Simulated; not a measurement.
# Counting the atoms in a cell of Cs₃Sb

Cs₃Sb, cubic, space group Fm3̄m (No. 225), with a = 8.819 Å. Cell and atoms were relaxed with LDA.

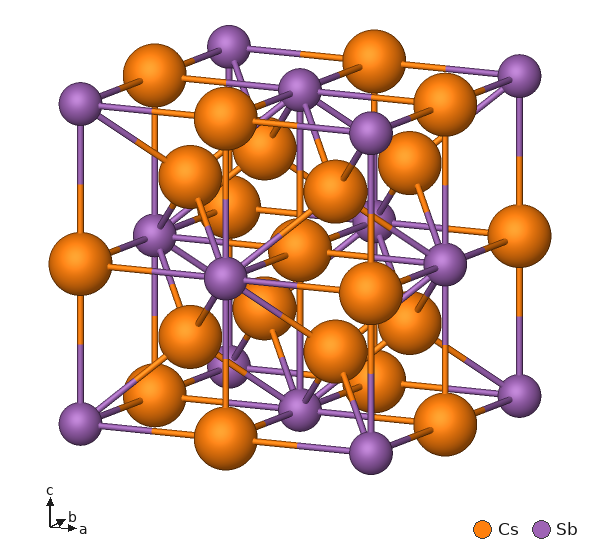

The picture shows more atoms than one cell owns: a corner is shared by eight cells, an edge by four and a face by two. That gives:

| element | place | drawn | share of each | atoms |
| --- | --- | --- | --- | --- |
| Cs | on an edge | 12 | 1/4 | 3 |
| Cs | inside | 9 | 1 | 9 |
| Sb | at a corner | 8 | 1/8 | 1 |
| Sb | on a face | 6 | 1/2 | 3 |

So the cell holds 12 Cs and 4 Sb, which is four formula units of Cs₃Sb.

Its volume is 685.99 Å³ and the atoms in it weigh 2081.91 u, so the density is 2081.91 × 1.6605 / 685.99 = 5.04 g/cm³.

Whether Cs₃Sb takes this structure at room conditions isn't tested here.

Cost of the run (cell relaxation, LDA, Cs3Sb, 4 atoms, k-mesh 5×5×5, cutoff 420 eV): 13 s of wall time on 1 thread of Intel Xeon Platinum 8259CL at 2.50GHz (Skylake/Cascade Lake), shared host.
